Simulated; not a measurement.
Single-point calculation of LaI

LaI (P6₃/mmc, 4 atoms in the cell), computed with DFT PBEsol, spin-orbit coupling, plane waves, PAW.

The structure derives from an entry of the Crystallography Open Database. It belongs to a series of runs on one base structure; here: volume × 1.05, atoms carried along. Figures and captions count atoms from 1; the log counts them from 0 in places.

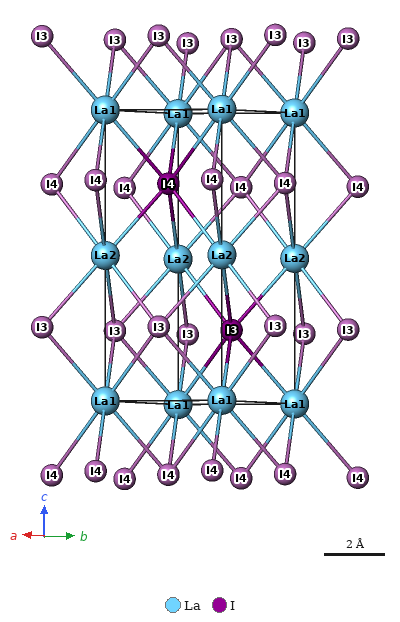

Fig. 1: The input geometry (ball-and-stick view of the cell of the calculation, seen at an oblique angle; neighbours outside the cell are drawn fainter; atoms are numbered from 1 in the order of the input).

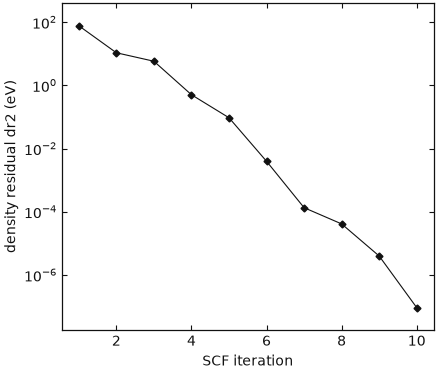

Fig. 2: Convergence of the self-consistent field: density residual dr2 against the SCF iteration. The residual falls at every step.

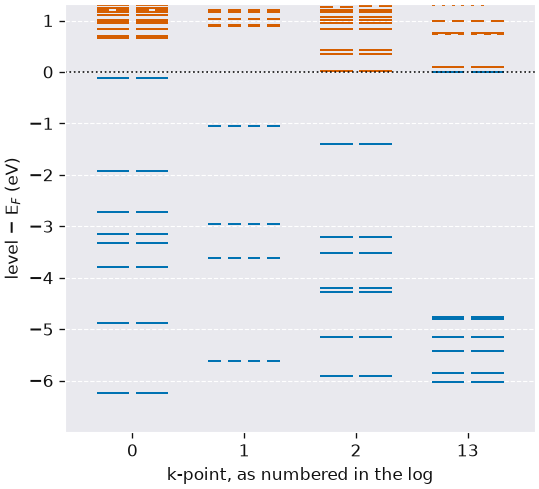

Fig. 3: Kohn–Sham levels near the Fermi level (dotted) at the few k-points that the log prints; levels within 0.02 eV of each other stand side by side. The system is metallic on the full mesh.

These pictures come from the run below.

The input:
```yaml
crystal:
  lattice:
    - [3.9936262228, -1.0e-10, 0.0]
    - [-1.9968131113, 3.4585817622, 0.0]
    - [0.0, 0.0, 9.8712422692]
  atoms:
    - { symbol: La, position: [0.0, 0.0, 0.0] }
    - { symbol: La, position: [0.0, 0.0, 0.5] }
    - { symbol: I, position: [0.3333333333, 0.6666666667, 0.25] }
    - { symbol: I, position: [0.6666666667, 0.3333333333, 0.75] }
basis:
  ecutwfc: 420
  ecutrho_ratio: 4
kpoints:
  mp_grid: { grid: [6, 6, 2] }
hamiltonian:
  xc: pbesol
scf:
  occupations: { method: gaussian, width: 0.05 }
output:
  forces: true
  stress: true
  eigenvalues: true
  populations: true
  hubbard: { sites: [{ species: La, l: f }] }
  topological_invariants: true
magnetization:
  noncollinear: true
  spin_orbit: true
```

Command:
```bash
dft run input.yaml --threads 8 --pin off --max-ram 15360MiB --backend cpu --events-out ev --progress --plain --runs-dir out
```

The program's output:
```
La: projections on atomic orbitals take those of the free atom [Kr 4d10] 4f0 5s2 5p6 5d1 6s2, of charge +0.00 (hamiltonian.pseudopotentials.projection_atoms); the dataset's partial waves leave at most 8.5e-6 of an orbital's norm unspanned inside its sphere
band count auto-derived: 84 (N_el = 56.0; filled up to band 56; 68 without output.topological_invariants, output.pair_interaction, output.eigenstates.de_dk, output.active_space.bands or, under a hybrid functional, output.transmission)
Engine: dft, x86_64-unknown-linux-gnu
Pseudopotentials: kind: paw_fr
Pseudopotential: La, paw_fr, valence charge 11, recommended cutoff 420 eV (normal), La.paw#standard-fr
Pseudopotential: I, paw_fr, valence charge 17, recommended cutoff 420 eV (normal), I.paw#standard-fr
Functional definition: PBEsol
  exchange = pbesol_x
  correlation = pbesol_c
non-collinear run that drives no moment, with spin-orbit: no starting moment large enough to seed its density (crystal.atoms[].spin), no starting occupations that ask for one, no magnetisation constraint and no magnetic field, so the semilocal B_xc is pinned to zero
Crystal: 4 atoms, lattice volume = 136.344 Å³
Basis set: ecut = 420 eV, 2685 PW (Γ), exchange–correlation on 54×54×144 points (8 copies of the dense FFT grid, shifted against one another)
Bands: 84, of which v1, the nominal top of the filled ones, is band 56 counted from 1 (55 counted from 0)
Symmetry: 24 space group operations + 24 with time reversal
Magnetic group: BNS 194.264 (UNI 1494), of the structure as read, at distance tolerance 5.1e-5 Å
k-points: 14 of 72
Projection manifold: j_resolved (fully-relativistic pseudo-atomic orbitals)
Non-local potential: La, projectors of the file, l = 0: 3, l = 1: 4, l = 2: 4, l = 3: 6
Non-local potential: I, projectors of the file, l = 0: 2, l = 1: 4, l = 2: 4, l = 3: 4
PAW form: soft (Blöchl's): semilocal exchange-correlation on the pseudo side does not see the compensation charge
PAW frozen core: La, regenerated for the run's functional, and the local potential with it (the file was generated under x = pbe(κ = 0.804, μ = 0.2195149727645171), c = pbe(β = 0.06672455060314922))
PAW frozen core: I, regenerated for the run's functional, and the local potential with it (the file was generated under x = pbe(κ = 0.804, μ = 0.2195149727645171), c = pbe(β = 0.06672455060314922))
PAW one-centre angular grid: La, 590 points (default); XC on 64 Gauss nodes
PAW one-centre angular grid: I, 590 points (default); XC on 64 Gauss nodes
Initial density: superposition of atomic densities (chi_scale 0.1, normalization cell, long waves kept (reshape's long-wave potential 0.00 eV rms))
Initial wavefunctions: pseudopotential atomic-orbital guess
Functional: x = pbesol(κ = 0.804, μ = 0.12345679012345678), c = pbesol(β = 0.046)
SCF iter   1: F=—  HF=-27218.308383 eV  |F-HF|=—  |Δ(HF+E_count)|=         —  Δρ=1.46e-1  dr2=7.66e1  dr2_m=0.00e0 (ungated)  ethr=3.10e-3  |M|=0.00e0 ∫|m|=0.00e0 μB  |m|>n=0.0e0 m-floor=0.0e0 τ_xc=0.0e0  β_m=0.30  ⟨swp⟩=5.9  Hψ=2564  notcnv=0
preconditioner: auto → Kerker (q_TF=auto, 2.352 Å⁻¹)  [metal: Δε(μ)=0.015 eV  Ē_g=3.467 eV  σ=0.050 eV  W_gap=0.17  n_scr=36 (ndim 8)  ℏωp=14.2 eV  f_vac=0.000  D(μ)=17.76/eV (n_scr^D=272)]
spin=Noncollinear: Kerker preconditioning applied to the charge; magnetization (m_x, m_y, m_z) channels mix plain (no charge-response kernel on spin).
SCF iter   2: F=—  HF=-27211.568059 eV  |F-HF|=—  |Δ(HF+E_count)|=    6.74e0  Δρ=5.34e-2  dr2=1.07e1  dr2_m=0.00e0 (ungated)  ethr=3.10e-3  |M|=0.00e0 ∫|m|=0.00e0 μB  |m|>n=0.0e0 m-floor=0.0e0 τ_xc=0.0e0  β_m=0.31  ⟨swp⟩=6.0  Hψ=1693  notcnv=0  defer=134
SCF iter   3: F=—  HF=-27210.022598 eV  |F-HF|=—  |Δ(HF+E_count)|=    1.55e0  Δρ=3.76e-2  dr2=5.77e0  dr2_m=0.00e0 (ungated)  ethr=3.10e-3  |M|=0.00e0 ∫|m|=0.00e0 μB  |m|>n=0.0e0 m-floor=0.0e0 τ_xc=0.0e0  β_m=0.58  ⟨swp⟩=2.5  Hψ=833  notcnv=0  defer=286
SCF iter   4: F=—  HF=-27208.158333 eV  |F-HF|=—  |Δ(HF+E_count)|=    1.86e0  Δρ=9.47e-3  dr2=5.03e-1  dr2_m=0.00e0 (ungated)  ethr=3.10e-3  |M|=0.00e0 ∫|m|=0.00e0 μB  |m|>n=0.0e0 m-floor=0.0e0 τ_xc=0.0e0  β_m=0.78  ⟨swp⟩=5.6  Hψ=1059  notcnv=0  defer=284
SCF iter   5: F=—  HF=-27208.044209 eV  |F-HF|=—  |Δ(HF+E_count)|=   1.14e-1  Δρ=7.45e-3  dr2=9.40e-2  dr2_m=0.00e0 (ungated)  ethr=8.98e-4  |M|=0.00e0 ∫|m|=0.00e0 μB  |m|>n=0.0e0 m-floor=0.0e0 τ_xc=0.0e0  β_m=0.89  ⟨swp⟩=4.0  Hψ=939  notcnv=0  defer=264
SCF iter   6: F=—  HF=-27208.014012 eV  |F-HF|=—  |Δ(HF+E_count)|=   3.02e-2  Δρ=1.43e-3  dr2=3.94e-3  dr2_m=0.00e0 (ungated)  ethr=1.68e-4  |M|=0.00e0 ∫|m|=0.00e0 μB  |m|>n=0.0e0 m-floor=0.0e0 τ_xc=0.0e0  β_m=0.95  ⟨swp⟩=5.2  Hψ=921  notcnv=0  defer=266
SCF iter   7: F=—  HF=-27208.013404 eV  |F-HF|=—  |Δ(HF+E_count)|=   6.08e-4  Δρ=2.54e-4  dr2=1.34e-4  dr2_m=0.00e0 (ungated)  ethr=7.03e-6  |M|=0.00e0 ∫|m|=0.00e0 μB  |m|>n=0.0e0 m-floor=0.0e0 τ_xc=0.0e0  β_m=0.97  ⟨swp⟩=3.5  Hψ=873  notcnv=0  defer=264
SCF iter   8: F=—  HF=-27208.013396 eV  |F-HF|=—  |Δ(HF+E_count)|=   8.16e-6  Δρ=1.42e-4  dr2=4.11e-5  dr2_m=0.00e0 (ungated)  ethr=2.39e-7  |M|=0.00e0 ∫|m|=0.00e0 μB  |m|>n=0.0e0 m-floor=0.0e0 τ_xc=0.0e0  β_m=0.99  ⟨swp⟩=2.1  Hψ=576  notcnv=0  defer=264
SCF iter   9: F=—  HF=-27208.013435 eV  |F-HF|=—  |Δ(HF+E_count)|=   3.90e-5  Δρ=4.19e-5  dr2=3.96e-6  dr2_m=0.00e0 (ungated)  ethr=7.34e-8  |M|=0.00e0 ∫|m|=0.00e0 μB  |m|>n=0.0e0 m-floor=0.0e0 τ_xc=0.0e0  β_m=0.99  ⟨swp⟩=2.7  Hψ=827  notcnv=0  defer=262
SCF iter  10: F=-27208.013433 eV  HF=-27208.013433 eV  |F-HF|=4.04e-8  |Δ(HF+E_count)|=   1.39e-6  Δρ=6.30e-6  dr2=9.22e-8  dr2_m=0.00e0 (ungated)  ethr=1.79e-10  |M|=0.00e0 ∫|m|=0.00e0 μB  |m|>n=0.0e0 m-floor=0.0e0 τ_xc=0.0e0  ⟨swp⟩=15.7  Hψ=4764  notcnv=0
Converged-ψ floor refinement (derivative, response, wavefunction or occupation consumer): ⟨swp⟩=9.7  Hψ=5918  notcnv=0
SCF 1 converged in 10 iterations: F = -27208.013433 eV  dr2 = 9.22e-8
  greatest PAW one-centre occupation: 0.999 electrons in one spin orbital (limit 2), on the I atom at site 3 (counted from 0), in its partial waves of l = 2
NSCF: frozen V_eff on 12 k-points
SCF converged after 10 iterations
Magnetization: |M| = 0.0000 μB,  M = (+0.0000, +0.0000, +0.0000) μB
Absolute magnetization: 0.0000 μB (∫|m|)
  site 0: m = (+0.0000, +0.0000, +0.0000) μB, |m| = 0.0000 μB  (R = 1.39 Å)
  site 1: m = (+0.0000, +0.0000, +0.0000) μB, |m| = 0.0000 μB  (R = 1.39 Å)
  site 2: m = (+0.0000, +0.0000, +0.0000) μB, |m| = 0.0000 μB  (R = 1.39 Å)
  site 3: m = (+0.0000, +0.0000, +0.0000) μB, |m| = 0.0000 μB  (R = 1.39 Å)
Free energy (F): -27208.013433 eV
Harris-Foulkes:  -27208.013433 eV  (|F-HF|=4.04e-8)
Internal energy: -27208.007508 eV  (E = F + TS)
E sigma→0 (E₀):  -27208.010471 eV
Entropy (-TS):   -0.005925 eV (-1.481 meV/atom)
Fermi energy:    11.440998 eV
--- Per-component energies (eV) ---
  E_band       = -755.530904
  E_kinetic    = 763.287683
  E_local      = -4373.825646  (includes V_loc(G=0)·N_el)
  E_nonlocal   = 18.564575
  E_hartree    = 2177.723716
  E_xc         = -530.751639
  E_vxc        = -551.055400  (∫ρ·V_xc dr)
  E_paw        = -20148.871092  (= ΣΔE_a)
  E_vpaw       = -967.959396  (= ΣTr[D̂ρ^β])
  E_aug_tail   = -0.000003  (compensation charges beyond the density's cutoff)
  E_ewald      = -5115.307753
  E_core_change = 1.172652  (= ΣΔE_core)
  E_smearing   = -0.005925  (= −TS)
  E_closure    = 0.000000  (closes the sum)
  Σ components = -27208.013433   (vs F -27208.013433, Δ=0.00e0)
--- Forces (eV/Å), atoms counted from 1 ---
  atom   1  La    -0.00000000     0.00000000     0.00000000
  atom   2  La     0.00000000     0.00000000     0.00000000
  atom   3  I     -0.00000000     0.00000000     0.00000000
  atom   4  I      0.00000000     0.00000000     0.00000000
  max |Σ_I F_I| component: 6.94e-18 eV/Å
--- Stress (GPa, compression-positive) ---
       -3.059863       0.000000       0.000000
        0.000000      -3.059863       0.000000
        0.000000       0.000000      -4.783637
  P = ⅓ Tr σ = -3.6345 GPa (-36.345 kbar)
--- Band table (eV; the first three rows and the last of 14) ---
  k-point 0: bands = ["-36.4481", "-36.4481", "-36.4480", "-36.4480", "-36.4187", "-36.4187", "-36.4187", "-36.4187", "-34.7339", "-34.7339", "-34.7339", "-34.7339", "-34.7238", "-34.7238", "-34.7238", "-34.7238", "-34.6961", "-34.6961", "-34.6961", "-34.6961", "-21.9543", "-21.9543", "-21.9504", "-21.9504", "-7.3767", "-7.3767", "-7.2565", "-7.2565", "-5.3417", "-5.3417", "-4.9317", "-4.9317", "-4.5395", "-4.5395", "-4.5295", "-4.5295", "-3.6158", "-3.6158", "-2.7352", "-2.7352", "5.2060", "5.2060", "6.5648", "6.5648", "7.6396", "7.6396", "8.1202", "8.1202", "8.2874", "8.2874", "8.7186", "8.7186", "9.5144", "9.5144", "11.3215", "11.3215", "12.1038", "12.1038", "12.1415", "12.1415", "12.2689", "12.2689", "12.3835", "12.3835", "12.4062", "12.4062", "12.4596", "12.4596", "12.5521", "12.5521", "12.6003", "12.6003", "12.6390", "12.6390", "12.6429", "12.6429", "12.6750", "12.6750", "12.7376", "12.7376", "12.7970", "12.7970", "12.8103", "12.8103"]
  k-point 1: bands = ["-36.4481", "-36.4481", "-36.4481", "-36.4481", "-36.4187", "-36.4187", "-36.4187", "-36.4187", "-34.7339", "-34.7339", "-34.7339", "-34.7339", "-34.7238", "-34.7238", "-34.7238", "-34.7238", "-34.6961", "-34.6961", "-34.6961", "-34.6961", "-21.9524", "-21.9524", "-21.9524", "-21.9524", "-7.3160", "-7.3160", "-7.3160", "-7.3160", "-5.1831", "-5.1831", "-5.1831", "-5.1831", "-4.5345", "-4.5345", "-4.5345", "-4.5345", "-3.1373", "-3.1373", "-3.1373", "-3.1373", "5.8137", "5.8137", "5.8137", "5.8137", "7.8286", "7.8286", "7.8286", "7.8286", "8.4850", "8.4850", "8.4850", "8.4850", "10.3881", "10.3881", "10.3881", "10.3881", "12.3262", "12.3262", "12.3262", "12.3262", "12.3628", "12.3628", "12.3628", "12.3628", "12.4607", "12.4607", "12.4607", "12.4607", "12.5980", "12.5980", "12.5980", "12.5980", "12.6449", "12.6449", "12.6449", "12.6449", "12.7568", "12.7568", "12.7568", "12.7568", "12.9645", "12.9645", "12.9645", "12.9645"]
  k-point 2: bands = ["-36.4480", "-36.4480", "-36.4480", "-36.4480", "-36.4186", "-36.4186", "-36.4186", "-36.4186", "-34.7338", "-34.7338", "-34.7338", "-34.7338", "-34.7238", "-34.7238", "-34.7238", "-34.7238", "-34.6959", "-34.6959", "-34.6959", "-34.6959", "-21.9385", "-21.9385", "-21.9348", "-21.9348", "-7.3819", "-7.3819", "-7.2970", "-7.2970", "-5.3146", "-5.3146", "-4.9956", "-4.9956", "-4.6955", "-4.6955", "-4.6464", "-4.6464", "-3.3654", "-3.3654", "-2.7855", "-2.7855", "5.5331", "5.5331", "6.2961", "6.2961", "7.1609", "7.1609", "7.2342", "7.2342", "7.9228", "7.9228", "8.2377", "8.2377", "10.0308", "10.0308", "11.4539", "11.4539", "11.7950", "11.7950", "11.8588", "11.8588", "12.2751", "12.2751", "12.3898", "12.3898", "12.4467", "12.4467", "12.5169", "12.5169", "12.5984", "12.5984", "12.6468", "12.6468", "12.7127", "12.7127", "12.7321", "12.7321", "12.7709", "12.7709", "12.8143", "12.8143", "12.8630", "12.8630", "12.9214", "12.9214"]
  k-point 13: bands = ["-36.4479", "-36.4479", "-36.4479", "-36.4479", "-36.4181", "-36.4181", "-36.4181", "-36.4181", "-34.7335", "-34.7335", "-34.7335", "-34.7335", "-34.7239", "-34.7239", "-34.7239", "-34.7239", "-34.6951", "-34.6951", "-34.6950", "-34.6950", "-21.8810", "-21.8810", "-21.8810", "-21.8810", "-7.4568", "-7.4568", "-7.4380", "-7.4380", "-5.1835", "-5.1835", "-5.0848", "-5.0848", "-5.0655", "-5.0655", "-5.0461", "-5.0461", "-2.8427", "-2.8427", "-2.7544", "-2.7544", "5.4098", "5.4098", "5.5855", "5.5855", "6.0258", "6.0258", "6.2914", "6.2914", "6.6290", "6.6290", "6.6737", "6.6737", "11.4418", "11.4418", "11.5406", "11.5406", "12.1736", "12.1736", "12.1737", "12.1737", "12.1777", "12.1777", "12.2039", "12.2039", "12.4315", "12.4315", "12.4339", "12.4339", "12.7430", "12.7430", "12.7447", "12.7447", "12.7520", "12.7520", "12.7542", "12.7542", "12.8442", "12.8442", "12.8671", "12.8671", "12.9602", "12.9602", "12.9755", "12.9755"]
--- Löwdin populations: 4 sites ---
  site symbol       q [e]
     0     La     11.0754
     1     La     11.0754
     2      I     16.8335
     3      I     16.8335
  spilling = 0.003253 (of n_electrons = 56.000000)
--- Occupation matrices: 2 shells (Löwdin-built; ε = 2.00e-2, provisional) ---
  La0 f_4F: site group D3d (-3m)
  La0 f_4F spinor Tr n = 0.1736  λ = 0.005 0.005 0.005 0.005 0.007 0.007 0.011 0.011 0.018 0.018 0.021 0.021 0.021 0.021  [14× z3 0.14 E1/2u(0.71)]
  La1 f_4F: site group D3d (-3m)
  La1 f_4F spinor Tr n = 0.1736  λ = 0.005 0.005 0.005 0.005 0.007 0.007 0.011 0.011 0.018 0.018 0.021 0.021 0.021 0.021  [14× z3 0.14 E1/2u(0.71)]
  Tr n, λ and their labels are of the run-group-symmetrised matrices; stabiliser: 48 of 48 elements of G0×{1,Θ} (closed), max defect 1.4e-16 at τ = 4.2e-3
--- Topological invariants of the lowest 56 bands, as many as the electrons (of this functional, at the state reached) ---
  no Z2 indices: the filled and the empty bands are not found separated everywhere
  by the parities at the time-reversal-invariant momenta: Z2 = 0;(000), z4 = 0, if the filled and the empty bands are apart between them
  bands 56 and 57 are not found separated in these cells of the mesh, within one of each symmetry-equivalent set of those that the search began with, neighbours on one line: 4
    smallest gap kept 8.61e-4 eV, known to 1.5e-3 eV, at k = (0.1081, 0.1081, 0.0000) in reciprocal vectors, cells: 2
    smallest gap kept 8.77e-4 eV, known to 1.6e-3 eV, at k = (0.1081, 0.7839, 0.0000) in reciprocal vectors, cells: 2
  unless the bands touch there, this mesh does not resolve the cell: use a denser kpoints.mp_grid, a higher basis.ecutwfc or a larger scf.n_extra_bands
  where that gap is no wider than the gaps at the run's k-points are known to, converge the SCF further (scf.convergence.dr2_threshold)
  smallest direct gap kept (no minimum is searched for): 8.61e-4 eV, known to 1.5e-3 eV, at k = (0.1081, 0.1081, 0.0000) in reciprocal vectors
  plane       ν
  k1 = 0      0
  k1 = 1/2    0
  k2 = 0      0
  k2 = 1/2    0
  k3 = 0      –   in a cell that reaches it, or an image of one, bands 56 and 57 are not found separated: smallest gap kept 8.61e-4 eV, known to 1.5e-3 eV, at k = (0.1081, 0.1081, 0.0000) in reciprocal vectors
  k3 = 1/2    0
```

File populations.tsv:
```
# site	symbol	l	j	q
# orbitals = lowdin
# n_electrons = 56.000000
# spilling = 0.003253
# projection_atom_La: [Kr 4d10] 4f0 5s2 5p6 5d1 6s2
0	La	0_5S	0.5	1.965639
0	La	0_6S	0.5	0.486475
0	La	1_5P	0.5	1.990978
0	La	1_5P	1.5	3.974868
0	La	2_5D	1.5	1.029624
0	La	2_5D	2.5	1.454186
0	La	3_4F	2.5	0.082837
0	La	3_4F	3.5	0.090766
1	La	0_5S	0.5	1.965639
1	La	0_6S	0.5	0.486475
1	La	1_5P	0.5	1.990978
1	La	1_5P	1.5	3.974868
1	La	2_5D	1.5	1.029624
1	La	2_5D	2.5	1.454186
1	La	3_4F	2.5	0.082837
1	La	3_4F	3.5	0.090766
2	I	0_5S	0.5	1.821302
2	I	1_5P	0.5	1.716836
2	I	1_5P	1.5	3.297020
2	I	2_4D	1.5	3.999368
2	I	2_4D	2.5	5.999006
3	I	0_5S	0.5	1.821302
3	I	1_5P	0.5	1.716836
3	I	1_5P	1.5	3.297020
3	I	2_4D	1.5	3.999368
3	I	2_4D	2.5	5.999006
```

Results in brief:

- outcome: converged
- space group (tolerance 0.01 Å): P6₃/mmc (194)
- electrons treated: 56
- free energy: −27208.0134 eV
- Fermi energy: 11.441 eV
- gap on the k-point mesh: none (metallic)
- net moment of the cell: 0.00 μB
- integrated absolute moment: 0.00 μB
- pressure: −3.63 GPa
- largest force (length of the vector): under 0.001 eV/Å
- hardware: 8 threads of Intel Xeon (Granite Rapids), 32 GiB of memory available, shared host
- wall time: 2.3 min (CPU time 15 min)
- peak memory: 4.8 GiB
